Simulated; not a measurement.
# ZnCdTe₂: band gap under pressure

ZnCdTe₂, trigonal, space group R3m (No. 160); a = 4.430 Å and c = 21.857 Å. The cell was relaxed at a row of set volumes; bands by the unnamed code with PBEsol.

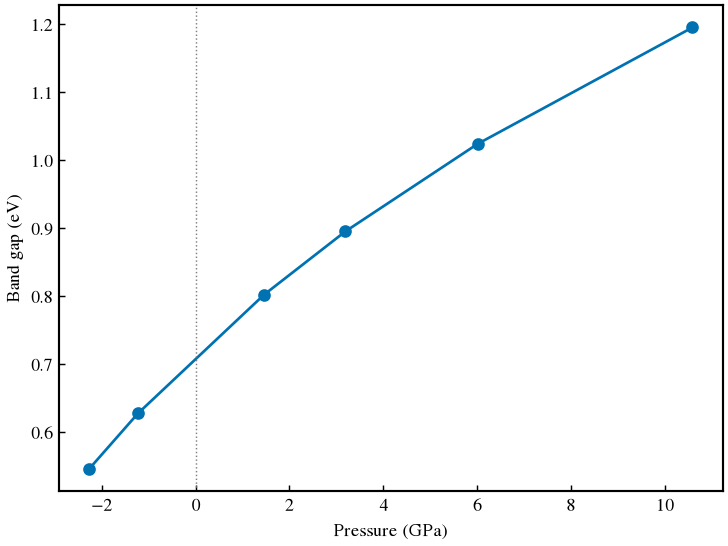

Near zero pressure the gap widens by about 65 meV/GPa. At 10.6 GPa it has come to 1.20 eV. The curve flattens towards high pressure. Negative pressure stands for a crystal that is stretched. The gap itself is probably too small, as PBEsol gaps mostly are. The runs have no spin–orbit coupling. The run says nothing on whether this crystal structure is the stable one.

Values given without a source come from calculations.

Wall times in the study that this comes from, which may hold more runs than are used here (unnamed code, PBEsol, ZnCdTe2, 4 atoms, cutoff 420 eV), all on 4 threads of Arm Neoverse V2, shared host:

| run | k-mesh | dense mesh | runs | wall time |
| --- | --- | --- | --- | --- |
| SCF | 6×6×6 | – | 1 | 3.5 s |
| cell relaxation | 9×9×9 | – | 8 | 22 to 61 s each |
| SCF, dense-mesh levels and bands, from a saved state | 9×9×9 | 12×12×12 | 6 | 24 to 31 s each |
| SCF and states at listed k-points, from a saved state | 9×9×9 | – | 6 | 20 to 26 s each |
